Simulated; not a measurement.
**ZrHCl (triplet): wB97M-V, B2PLYP, PBE-QIDH, RPA-PBE over vertical spin and charge gaps and displaced geometries, def2-SVP**

How well do these functionals follow the top wave-function level for ZrHCl (triplet) over vertical spin and charge gaps and displaced geometries?

The runs use an electronic-structure code, Gaussian basis; def2-SVP, all electrons in the functionals, frozen cores in the correlation of double hybrids and RPA.

Plan: wB97M-V, B2PLYP, PBE-QIDH, RPA-PBE, at charge 0, triplet; charge 0, singlet; charge 0, quintet; charge 1, doublet; charge 1, quartet; displaced geometry v1; displaced geometry v2 (not every functional at every point).

27 further runs of the same task are left out: 9 for a known fault of the program, 6 that didn't finish, 12 set aside as unsound or not needed.

## Step 1: What is computed

The geometry is a PBE0/def2-TZVP stationary point (not a proven minimum). No spin-orbit coupling is included. Elements past krypton take def2 core potentials.

3 atoms, charge 0, spin multiplicity 3.

Atoms are counted from 1 here; the program's logs count them from 0.

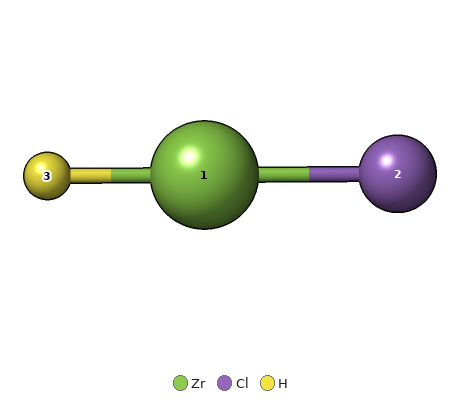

The geometry (zirconium green, chlorine purple, hydrogen yellow); atoms are numbered from 1 in the order of the file.

No dispersion term is added; wB97M-V holds VV10 nonlocal correlation.

The geometry shown and the zero of energy belong to the point charge 0, triplet. The yardstick, UCCSD(T), and other wave-function levels (R restricted, U unrestricted, valence and pair active spaces) come from earlier runs.

## Step 2: wB97M-V, charge 0, triplet

File in.yaml:

```yaml
crystal:
  periodic: [false, false, false]
  atoms:
    - {symbol: Zr, position_ang: [0.000000, 0.000000, 0.148733]}
    - {symbol: Cl, position_ang: [0.000000, 0.000000, -2.230367]}
    - {symbol: H, position_ang: [0.000000, 0.000000, 2.081633]}
basis:
  gaussian: {orbitals: def2-SVP}
magnetization: {spin_polarized: true, initial_magnetization: 2}
hamiltonian: {xc: {name: wB97M-V}}
output: {forces: true, orbitals: {seedname: orbitals}}
```

The run is started by

```console
> dft run in.yaml --threads 1 --pin off --events-out ev --progress --plain --max-ram 2393MiB
```

The program printed, shortened:

```text
Functional definition: wB97M-V
  name "wB97M-V"
  cite "Mardirossian & Head-Gordon, J. Chem. Phys. 144, 214110 (2016) doi:10.1063/1.4952647"
  cite "Becke, J. Chem. Phys. 107, 8554 (1997) doi:10.1063/1.475007"
  cite "Vydrov & Van Voorhis, J. Chem. Phys. 133, 244103 (2010) doi:10.1063/1.3521275"
  # Of w^i u^j: cxij and so on, Table III.
[...]
  gx(w, u) = 1 - cx + cx01*u + cx10*w
  gss(w, u) = css00 + css04*u^4 + css10*w + css20*w^2 + css43*w^4*u^3
  gos(w, u) = cos00 + cos10*w + (cos20 + cos21*u)*w^2 + (cos60 + cos61*u)*w^6
[...]
      + integral(e_c_pw_mod_opposite_spin*gos(b97_w_opposite, b97_u_opposite)) + vv10(b, c)
541 factors; integrals over basis functions are off by at most 1.4e-3 eV
139 factors; integrals over basis functions are off by at most 7.1e-5 eV
[...]
mean field -13811.13613043 eV, -507.5498912690 hartree, gradient 2.4e-6 eV, S^2 2.001917; 5 other end points of the search recorded, 0 dependent functions left out
[...]
reference -13811.13618850 eV, -507.5498934032 hartree; 16, 14 occupied and 38, 40 virtual orbitals, 541 factors
Total energy: -13811.13618850 eV, -507.5498934032 hartree
Atom 0 at     0.000000     0.000000     0.148733 Å, force    -0.000000     0.000000     0.088311 eV/Å
Atom 1 at     0.000000     0.000000    -2.230367 Å, force    -0.000000    -0.000000    -0.127480 eV/Å
Atom 2 at     0.000000     0.000000     2.081633 Å, force     0.000000    -0.000000     0.039170 eV/Å
Dipole moment:    -0.000000    -0.000000     0.019286 e Å
```

Run time: 41 s. Hardware: 1 thread of Arm Neoverse V2, shared host; peak memory 0.29 GiB.

From the report: ⟨S²⟩ of the determinant 2.002 (pure triplet: 2.00).

## Step 3: wB97M-V, charge 0, singlet

Changes to in.yaml since step 2:

```diff
@@ -8,4 +8,4 @@
   gaussian: {orbitals: def2-SVP}
-magnetization: {spin_polarized: true, initial_magnetization: 2}
+magnetization: {spin_polarized: true, initial_magnetization: 0}
 hamiltonian: {xc: {name: wB97M-V}}
-output: {forces: true, orbitals: {seedname: orbitals}}
+output: {orbitals: {seedname: orbitals}}
```

Launched as before.

The program printed, shortened:

```text
Functional definition: wB97M-V
  name "wB97M-V"
  cite "Mardirossian & Head-Gordon, J. Chem. Phys. 144, 214110 (2016) doi:10.1063/1.4952647"
  cite "Becke, J. Chem. Phys. 107, 8554 (1997) doi:10.1063/1.475007"
  cite "Vydrov & Van Voorhis, J. Chem. Phys. 133, 244103 (2010) doi:10.1063/1.3521275"
  # Of w^i u^j: cxij and so on, Table III.
[...]
  gx(w, u) = 1 - cx + cx01*u + cx10*w
  gss(w, u) = css00 + css04*u^4 + css10*w + css20*w^2 + css43*w^4*u^3
  gos(w, u) = cos00 + cos10*w + (cos20 + cos21*u)*w^2 + (cos60 + cos61*u)*w^6
[...]
      + integral(e_c_pw_mod_opposite_spin*gos(b97_w_opposite, b97_u_opposite)) + vv10(b, c)
541 factors; integrals over basis functions are off by at most 1.4e-3 eV
139 factors; integrals over basis functions are off by at most 7.1e-5 eV
[...]
mean field -13811.03876733 eV, -507.5463132411 hartree, gradient 1.2e-5 eV, S^2 0.890775; 6 other end points of the search recorded, 0 dependent functions left out
reference -13811.03882648 eV, -507.5463154150 hartree; 15, 15 occupied and 39, 39 virtual orbitals, 541 factors
Total energy: -13811.03882648 eV, -507.5463154150 hartree
```

Wall time 35 s (1 thread of Arm Neoverse V2, shared host); peak memory 0.3 GiB.

From the report: ⟨S²⟩ of the determinant 0.891 (pure singlet: 0.00). The determinant is far from a pure spin state, so its energy mixes those of several spin states (harmless only where they are near-degenerate, as at dissociation).

From charge 0, triplet: +9.4 kJ/mol.

## Step 4: wB97M-V, charge 0, quintet

Changes to in.yaml since step 3:

```diff
@@ -8,4 +8,4 @@
   gaussian: {orbitals: def2-SVP}
-magnetization: {spin_polarized: true, initial_magnetization: 0}
+magnetization: {spin_polarized: true, initial_magnetization: 4}
 hamiltonian: {xc: {name: wB97M-V}}
-output: {orbitals: {seedname: orbitals}}
+output: {forces: true, orbitals: {seedname: orbitals}}
```

Same command.

The program printed, shortened:

```text
Functional definition: wB97M-V
  name "wB97M-V"
  cite "Mardirossian & Head-Gordon, J. Chem. Phys. 144, 214110 (2016) doi:10.1063/1.4952647"
  cite "Becke, J. Chem. Phys. 107, 8554 (1997) doi:10.1063/1.475007"
  cite "Vydrov & Van Voorhis, J. Chem. Phys. 133, 244103 (2010) doi:10.1063/1.3521275"
  # Of w^i u^j: cxij and so on, Table III.
[...]
  gx(w, u) = 1 - cx + cx01*u + cx10*w
  gss(w, u) = css00 + css04*u^4 + css10*w + css20*w^2 + css43*w^4*u^3
  gos(w, u) = cos00 + cos10*w + (cos20 + cos21*u)*w^2 + (cos60 + cos61*u)*w^6
[...]
      + integral(e_c_pw_mod_opposite_spin*gos(b97_w_opposite, b97_u_opposite)) + vv10(b, c)
541 factors; integrals over basis functions are off by at most 1.4e-3 eV
139 factors; integrals over basis functions are off by at most 7.1e-5 eV
[...]
mean field -13807.68744368 eV, -507.4231543684 hartree, gradient 7.8e-6 eV, S^2 6.002191; 6 other end points of the search recorded, 0 dependent functions left out
[...]
reference -13807.68749116 eV, -507.4231561134 hartree; 17, 13 occupied and 37, 41 virtual orbitals, 541 factors
Total energy: -13807.68749116 eV, -507.4231561134 hartree
Atom 0 at     0.000000     0.000000     0.148733 Å, force    -0.000038     0.000042    -1.340005 eV/Å
Atom 1 at     0.000000     0.000000    -2.230367 Å, force     0.000016    -0.000018    -0.112353 eV/Å
Atom 2 at     0.000000     0.000000     2.081633 Å, force     0.000021    -0.000024     1.452357 eV/Å
Dipole moment:     0.000006    -0.000007     0.955847 e Å
```

Wall time 48 s (1 thread of Arm Neoverse V2, shared host); peak memory 0.3 GiB.

From the report: ⟨S²⟩ of the determinant 6.002 (pure quintet: 6.00).

From charge 0, triplet: +332.7 kJ/mol.

## Step 5: wB97M-V, charge 1, doublet

Changes to in.yaml since step 4:

```diff
@@ -8,4 +8,5 @@
   gaussian: {orbitals: def2-SVP}
-magnetization: {spin_polarized: true, initial_magnetization: 4}
+total_charge: 1
+magnetization: {spin_polarized: true, initial_magnetization: 1}
 hamiltonian: {xc: {name: wB97M-V}}
-output: {forces: true, orbitals: {seedname: orbitals}}
+output: {orbitals: {seedname: orbitals}}
```

The command is unchanged.

The program printed, shortened:

```text
Functional definition: wB97M-V
  name "wB97M-V"
  cite "Mardirossian & Head-Gordon, J. Chem. Phys. 144, 214110 (2016) doi:10.1063/1.4952647"
  cite "Becke, J. Chem. Phys. 107, 8554 (1997) doi:10.1063/1.475007"
  cite "Vydrov & Van Voorhis, J. Chem. Phys. 133, 244103 (2010) doi:10.1063/1.3521275"
  # Of w^i u^j: cxij and so on, Table III.
[...]
  gx(w, u) = 1 - cx + cx01*u + cx10*w
  gss(w, u) = css00 + css04*u^4 + css10*w + css20*w^2 + css43*w^4*u^3
  gos(w, u) = cos00 + cos10*w + (cos20 + cos21*u)*w^2 + (cos60 + cos61*u)*w^6
[...]
      + integral(e_c_pw_mod_opposite_spin*gos(b97_w_opposite, b97_u_opposite)) + vv10(b, c)
541 factors; integrals over basis functions are off by at most 1.4e-3 eV
139 factors; integrals over basis functions are off by at most 7.1e-5 eV
[...]
mean field -13803.55470392 eV, -507.2712789838 hartree, gradient 2.6e-5 eV, S^2 0.753065; 2 other end points of the search recorded, 0 dependent functions left out
reference -13803.55477217 eV, -507.2712814920 hartree; 15, 14 occupied and 39, 40 virtual orbitals, 541 factors
Total energy: -13803.55477217 eV, -507.2712814920 hartree
```

It took 19 s on 1 thread of Arm Neoverse V2, shared host; peak memory 0.29 GiB.

From the report: ⟨S²⟩ of the determinant 0.753 (pure doublet: 0.75).

From charge 0, triplet: +731.5 kJ/mol.

## Step 6: wB97M-V, charge 1, quartet

Changes to in.yaml since step 5:

```diff
@@ -9,3 +9,3 @@
 total_charge: 1
-magnetization: {spin_polarized: true, initial_magnetization: 1}
+magnetization: {spin_polarized: true, initial_magnetization: 3}
 hamiltonian: {xc: {name: wB97M-V}}
```

Same command.

The program printed, shortened:

```text
Functional definition: wB97M-V
  name "wB97M-V"
  cite "Mardirossian & Head-Gordon, J. Chem. Phys. 144, 214110 (2016) doi:10.1063/1.4952647"
  cite "Becke, J. Chem. Phys. 107, 8554 (1997) doi:10.1063/1.475007"
  cite "Vydrov & Van Voorhis, J. Chem. Phys. 133, 244103 (2010) doi:10.1063/1.3521275"
  # Of w^i u^j: cxij and so on, Table III.
[...]
  gx(w, u) = 1 - cx + cx01*u + cx10*w
  gss(w, u) = css00 + css04*u^4 + css10*w + css20*w^2 + css43*w^4*u^3
  gos(w, u) = cos00 + cos10*w + (cos20 + cos21*u)*w^2 + (cos60 + cos61*u)*w^6
[...]
      + integral(e_c_pw_mod_opposite_spin*gos(b97_w_opposite, b97_u_opposite)) + vv10(b, c)
541 factors; integrals over basis functions are off by at most 1.4e-3 eV
139 factors; integrals over basis functions are off by at most 7.1e-5 eV
[...]
mean field -13801.18566995 eV, -507.1842185909 hartree, gradient 4.3e-6 eV, S^2 3.754467; 4 other end points of the search recorded, 0 dependent functions left out
reference -13801.18573590 eV, -507.1842210148 hartree; 16, 13 occupied and 38, 41 virtual orbitals, 541 factors
Total energy: -13801.18573590 eV, -507.1842210148 hartree
```

Run time: 58 s. Hardware: 1 thread of Arm Neoverse V2, shared host; peak memory 0.3 GiB.

From the report: ⟨S²⟩ of the determinant 3.754 (pure quartet: 3.75).

From charge 0, triplet: +960.1 kJ/mol.

## Step 7: wB97M-V, displaced geometry v1

File in.yaml:

```yaml
crystal:
  periodic: [false, false, false]
  atoms:
    - {symbol: Zr, position_ang: [-0.015433, -0.009008, 0.170373]}
    - {symbol: Cl, position_ang: [-0.016266, -0.025151, -2.219880]}
    - {symbol: H, position_ang: [0.031698, 0.034159, 2.049507]}
basis:
  gaussian: {orbitals: def2-SVP}
magnetization: {spin_polarized: true, initial_magnetization: 2}
hamiltonian: {xc: {name: wB97M-V}}
output: {forces: true, orbitals: {seedname: orbitals}}
```

The command is unchanged.

The program printed, shortened:

```text
Functional definition: wB97M-V
  name "wB97M-V"
  cite "Mardirossian & Head-Gordon, J. Chem. Phys. 144, 214110 (2016) doi:10.1063/1.4952647"
  cite "Becke, J. Chem. Phys. 107, 8554 (1997) doi:10.1063/1.475007"
  cite "Vydrov & Van Voorhis, J. Chem. Phys. 133, 244103 (2010) doi:10.1063/1.3521275"
  # Of w^i u^j: cxij and so on, Table III.
[...]
  gx(w, u) = 1 - cx + cx01*u + cx10*w
  gss(w, u) = css00 + css04*u^4 + css10*w + css20*w^2 + css43*w^4*u^3
  gos(w, u) = cos00 + cos10*w + (cos20 + cos21*u)*w^2 + (cos60 + cos61*u)*w^6
[...]
      + integral(e_c_pw_mod_opposite_spin*gos(b97_w_opposite, b97_u_opposite)) + vv10(b, c)
541 factors; integrals over basis functions are off by at most 1.1e-3 eV
140 factors; integrals over basis functions are off by at most 7.1e-5 eV
[...]
mean field -13811.12295700 eV, -507.5494071543 hartree, gradient 2.1e-10 eV, S^2 2.001915; 5 other end points of the search recorded, 0 dependent functions left out
[...]
reference -13811.12301476 eV, -507.5494092772 hartree; 16, 14 occupied and 38, 40 virtual orbitals, 541 factors
Total energy: -13811.12301476 eV, -507.5494092772 hartree
Atom 0 at    -0.015433    -0.009008     0.170373 Å, force    -0.054734    -0.039125    -0.495586 eV/Å
Atom 1 at    -0.016266    -0.025151    -2.219880 Å, force     0.018137     0.011613    -0.042965 eV/Å
Atom 2 at     0.031698     0.034159     2.049507 Å, force     0.036597     0.027512     0.538551 eV/Å
Dipole moment:    -0.017441    -0.010969     0.071727 e Å
```

Run time: 5.2 min. Hardware: 1 thread of Arm Neoverse V2, shared host; peak memory 0.31 GiB.

From the report: ⟨S²⟩ of the determinant 2.002 (pure triplet: 2.00).

From charge 0, triplet: +1.3 kJ/mol.

## Step 8: wB97M-V, displaced geometry v2

File in.yaml:

```yaml
crystal:
  periodic: [false, false, false]
  atoms:
    - {symbol: Zr, position_ang: [0.084376, 0.005225, 0.143731]}
    - {symbol: Cl, position_ang: [-0.080498, 0.013599, -2.223775]}
    - {symbol: H, position_ang: [-0.003878, -0.018825, 2.080044]}
basis:
  gaussian: {orbitals: def2-SVP}
magnetization: {spin_polarized: true, initial_magnetization: 2}
hamiltonian: {xc: {name: wB97M-V}}
output: {orbitals: {seedname: orbitals}}
```

The command is unchanged.

The program printed, shortened:

```text
Functional definition: wB97M-V
  name "wB97M-V"
  cite "Mardirossian & Head-Gordon, J. Chem. Phys. 144, 214110 (2016) doi:10.1063/1.4952647"
  cite "Becke, J. Chem. Phys. 107, 8554 (1997) doi:10.1063/1.475007"
  cite "Vydrov & Van Voorhis, J. Chem. Phys. 133, 244103 (2010) doi:10.1063/1.3521275"
  # Of w^i u^j: cxij and so on, Table III.
[...]
  gx(w, u) = 1 - cx + cx01*u + cx10*w
  gss(w, u) = css00 + css04*u^4 + css10*w + css20*w^2 + css43*w^4*u^3
  gos(w, u) = cos00 + cos10*w + (cos20 + cos21*u)*w^2 + (cos60 + cos61*u)*w^6
[...]
      + integral(e_c_pw_mod_opposite_spin*gos(b97_w_opposite, b97_u_opposite)) + vv10(b, c)
541 factors; integrals over basis functions are off by at most 1.3e-3 eV
140 factors; integrals over basis functions are off by at most 7.1e-5 eV
[...]
mean field -13811.14581859 eV, -507.5502473022 hartree, gradient 8.6e-6 eV, S^2 2.001984; 5 other end points of the search recorded, 0 dependent functions left out
reference -13811.14587662 eV, -507.5502494347 hartree; 16, 14 occupied and 38, 40 virtual orbitals, 541 factors
Total energy: -13811.14587662 eV, -507.5502494347 hartree
```

It took 2.1 min on 1 thread of Arm Neoverse V2, shared host; peak memory 0.31 GiB.

From the report: ⟨S²⟩ of the determinant 2.002 (pure triplet: 2.00).

From charge 0, triplet: -0.9 kJ/mol.

## Step 9: B2PLYP, charge 0, triplet

File in.yaml:

```yaml
crystal:
  periodic: [false, false, false]
  atoms:
    - {symbol: Zr, position_ang: [0.000000, 0.000000, 0.148733]}
    - {symbol: Cl, position_ang: [0.000000, 0.000000, -2.230367]}
    - {symbol: H, position_ang: [0.000000, 0.000000, 2.081633]}
basis:
  gaussian: {orbitals: def2-SVP}
magnetization: {spin_polarized: true, initial_magnetization: 2}
hamiltonian: {xc: {name: B2PLYP}}
correlation: {electrons: outside_noble_gas}
```

Same command.

The program printed, shortened:

```text
Functional definition: B2PLYP
  name "B2PLYP"
  cite "Grimme, J. Chem. Phys. 124, 034108 (2006) doi:10.1063/1.2148954"
  cite "Becke, Phys. Rev. A 38, 3098 (1988) doi:10.1103/PhysRevA.38.3098"
  cite "Lee, Yang & Parr, Phys. Rev. B 37, 785 (1988) doi:10.1103/PhysRevB.37.785"
[...]
541 factors; integrals over basis functions are off by at most 1.4e-3 eV
[...]
mean field -13804.04987135 eV, -507.2894760511 hartree, gradient 9.3e-7 eV, S^2 2.004327; 9 other end points of the search recorded, 0 dependent functions left out
9 core orbitals not correlated: weight in the atoms' cores, before any rotation towards them, 0.995 or more for the frozen orbitals, at most 0.004 for the correlated occupied ones
reference -13804.05001562 eV, -507.2894813529 hartree; 7, 5 occupied and 38, 40 virtual orbitals, 541 factors
second order -6.26408552 eV of doubles, -0.00000000 eV of singles
Total energy: -13805.74131871 eV, -507.3516355952 hartree
```

Run time: 11 s. Hardware: 1 thread of Arm Neoverse V2, shared host.

From the report: ⟨S²⟩ of the determinant 2.004 (pure triplet: 2.00).

## Step 10: B2PLYP, charge 0, singlet

Changes to in.yaml since step 9:

```diff
@@ -8,3 +8,3 @@
   gaussian: {orbitals: def2-SVP}
-magnetization: {spin_polarized: true, initial_magnetization: 2}
+magnetization: {spin_polarized: true, initial_magnetization: 0}
 hamiltonian: {xc: {name: B2PLYP}}
```

The command is unchanged.

The program printed, shortened:

```text
Functional definition: B2PLYP
  name "B2PLYP"
  cite "Grimme, J. Chem. Phys. 124, 034108 (2006) doi:10.1063/1.2148954"
  cite "Becke, Phys. Rev. A 38, 3098 (1988) doi:10.1103/PhysRevA.38.3098"
  cite "Lee, Yang & Parr, Phys. Rev. B 37, 785 (1988) doi:10.1103/PhysRevB.37.785"
[...]
541 factors; integrals over basis functions are off by at most 1.4e-3 eV
[...]
mean field -13803.83576131 eV, -507.2816076520 hartree, gradient 1.0e-6 eV, S^2 0.983858; 10 other end points of the search recorded, 0 dependent functions left out
9 core orbitals not correlated: weight in the atoms' cores, before any rotation towards them, 0.996 or more for the frozen orbitals, at most 0.003 for the correlated occupied ones
reference -13803.83590611 eV, -507.2816129734 hartree; 6, 6 occupied and 39, 39 virtual orbitals, 541 factors
second order -6.41162807 eV of doubles, -0.00000000 eV of singles
Total energy: -13805.56704569 eV, -507.3452311795 hartree
```

Wall time 8 s (1 thread of Arm Neoverse V2, shared host).

From the report: ⟨S²⟩ of the determinant 0.984 (pure singlet: 0.00). The determinant is far from a pure spin state, so its energy mixes those of several spin states (harmless only where they are near-degenerate, as at dissociation).

From charge 0, triplet: +16.8 kJ/mol.

## Step 11: B2PLYP, charge 0, quintet

Changes to in.yaml since step 10:

```diff
@@ -8,3 +8,3 @@
   gaussian: {orbitals: def2-SVP}
-magnetization: {spin_polarized: true, initial_magnetization: 0}
+magnetization: {spin_polarized: true, initial_magnetization: 4}
 hamiltonian: {xc: {name: B2PLYP}}
```

Launched as before.

The program printed, shortened:

```text
Functional definition: B2PLYP
  name "B2PLYP"
  cite "Grimme, J. Chem. Phys. 124, 034108 (2006) doi:10.1063/1.2148954"
  cite "Becke, Phys. Rev. A 38, 3098 (1988) doi:10.1103/PhysRevA.38.3098"
  cite "Lee, Yang & Parr, Phys. Rev. B 37, 785 (1988) doi:10.1103/PhysRevB.37.785"
[...]
541 factors; integrals over basis functions are off by at most 1.4e-3 eV
[...]
mean field -13800.79118761 eV, -507.1697216324 hartree, gradient 7.2e-6 eV, S^2 6.003681; 8 other end points of the search recorded, 0 dependent functions left out
9 core orbitals not correlated: weight in the atoms' cores, before any rotation towards them, 0.993 or more for the frozen orbitals, at most 0.005 for the correlated occupied ones
reference -13800.79132642 eV, -507.1697267334 hartree; 8, 4 occupied and 37, 41 virtual orbitals, 541 factors
second order -5.89359684 eV of doubles, -0.00000000 eV of singles
Total energy: -13802.38259756 eV, -507.2282048694 hartree
```

Wall time 14 s (1 thread of Arm Neoverse V2, shared host).

From the report: ⟨S²⟩ of the determinant 6.004 (pure quintet: 6.00).

From charge 0, triplet: +324.1 kJ/mol.

## Step 12: B2PLYP, charge 1, doublet

Changes to in.yaml since step 11:

```diff
@@ -8,3 +8,4 @@
   gaussian: {orbitals: def2-SVP}
-magnetization: {spin_polarized: true, initial_magnetization: 4}
+total_charge: 1
+magnetization: {spin_polarized: true, initial_magnetization: 1}
 hamiltonian: {xc: {name: B2PLYP}}
```

The command is unchanged.

The program printed, shortened:

```text
Functional definition: B2PLYP
  name "B2PLYP"
  cite "Grimme, J. Chem. Phys. 124, 034108 (2006) doi:10.1063/1.2148954"
  cite "Becke, Phys. Rev. A 38, 3098 (1988) doi:10.1103/PhysRevA.38.3098"
  cite "Lee, Yang & Parr, Phys. Rev. B 37, 785 (1988) doi:10.1103/PhysRevB.37.785"
[...]
541 factors; integrals over basis functions are off by at most 1.4e-3 eV
[...]
mean field -13796.46714922 eV, -507.0108161525 hartree, gradient 2.6e-6 eV, S^2 0.753678; 6 other end points of the search recorded, 0 dependent functions left out
9 core orbitals not correlated: weight in the atoms' cores, before any rotation towards them, 0.997 or more for the frozen orbitals, at most 0.002 for the correlated occupied ones
reference -13796.46730389 eV, -507.0108218364 hartree; 6, 5 occupied and 39, 40 virtual orbitals, 541 factors
second order -6.36193439 eV of doubles, -0.00000000 eV of singles
Total energy: -13798.18502617 eV, -507.0739469660 hartree
```

It took 6 s on 1 thread of Arm Neoverse V2, shared host.

From the report: ⟨S²⟩ of the determinant 0.754 (pure doublet: 0.75).

From charge 0, triplet: +729.1 kJ/mol.

## Step 13: B2PLYP, charge 1, quartet

Changes to in.yaml since step 12:

```diff
@@ -9,3 +9,3 @@
 total_charge: 1
-magnetization: {spin_polarized: true, initial_magnetization: 1}
+magnetization: {spin_polarized: true, initial_magnetization: 3}
 hamiltonian: {xc: {name: B2PLYP}}
```

The command is unchanged.

The program printed, shortened:

```text
Functional definition: B2PLYP
  name "B2PLYP"
  cite "Grimme, J. Chem. Phys. 124, 034108 (2006) doi:10.1063/1.2148954"
  cite "Becke, Phys. Rev. A 38, 3098 (1988) doi:10.1103/PhysRevA.38.3098"
  cite "Lee, Yang & Parr, Phys. Rev. B 37, 785 (1988) doi:10.1103/PhysRevB.37.785"
[...]
541 factors; integrals over basis functions are off by at most 1.4e-3 eV
[...]
mean field -13794.48457094 eV, -506.9379577444 hartree, gradient 1.8e-6 eV, S^2 3.756231; 11 other end points of the search recorded, 0 dependent functions left out
9 core orbitals not correlated: weight in the atoms' cores, before any rotation towards them, 0.996 or more for the frozen orbitals, at most 0.003 for the correlated occupied ones
reference -13794.48472189 eV, -506.9379632918 hartree; 7, 4 occupied and 38, 41 virtual orbitals, 541 factors
second order -6.01322889 eV of doubles, -0.00000000 eV of singles
Total energy: -13796.10829369 eV, -506.9976284550 hartree
```

Wall time 29 s (1 thread of Arm Neoverse V2, shared host).

From the report: ⟨S²⟩ of the determinant 3.756 (pure quartet: 3.75).

From charge 0, triplet: +929.4 kJ/mol.

(Continued in part 2 of 2.)
